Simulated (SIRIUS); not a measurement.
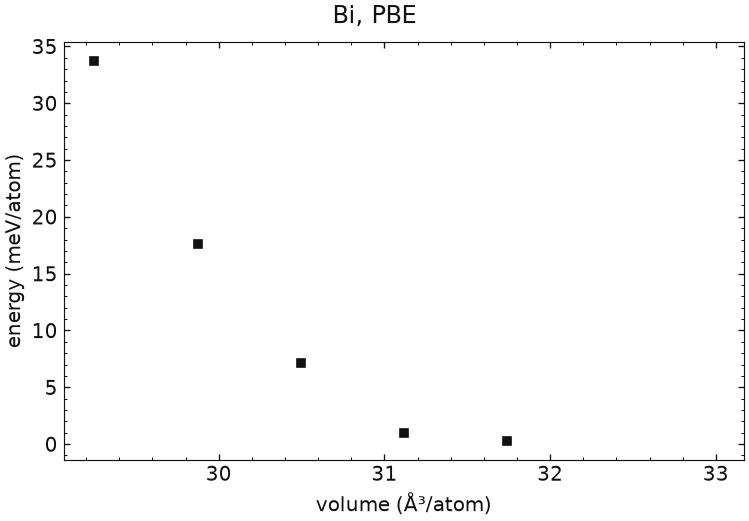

The figure shows the energy against volume for Bi, space group Im-3m (No. 229).

The given structure:
```xyz
1
Lattice="-1.9814 1.9814 1.9814 1.9814 -1.9814 1.9814 1.9814 1.9814 -1.9814" Properties=species:S:1:pos:R:3 pbc="T T T"
Bi    0.0000    0.0000    0.0000
```

Method: all-electron LAPW DFT, no spin polarisation; energies at scaled volumes of the given cell, shape and fractions fixed, counted from the fit's minimum, third-order Birch-Murnaghan fit (SIRIUS 7.12.0). Level: PBE.

k mesh 9×9×9; occupations Fermi–Dirac; smearing width 0.05 eV; potentials all electron FP LAPW; program settings basis apw+lo standard, gk cutoff 3.4 1/bohr, pw cutoff 20 1/bohr.

The points at volume 32.36 Å³/atom and 32.98 Å³/atom are left out of the plot. What values does the calculation give there?

```json
{"volume (Å³/atom)": "32.36", "energy (meV/atom)": "2.74"}
{"volume (Å³/atom)": "32.98", "energy (meV/atom)": "8.82"}
```

Caveats: spin-orbit coupling left out, heavy elements.

Run time: the PBE equation of state behind this took 4.6 min of wall time on one thread of Arm Neoverse V2. The host was shared, so the time is rough.
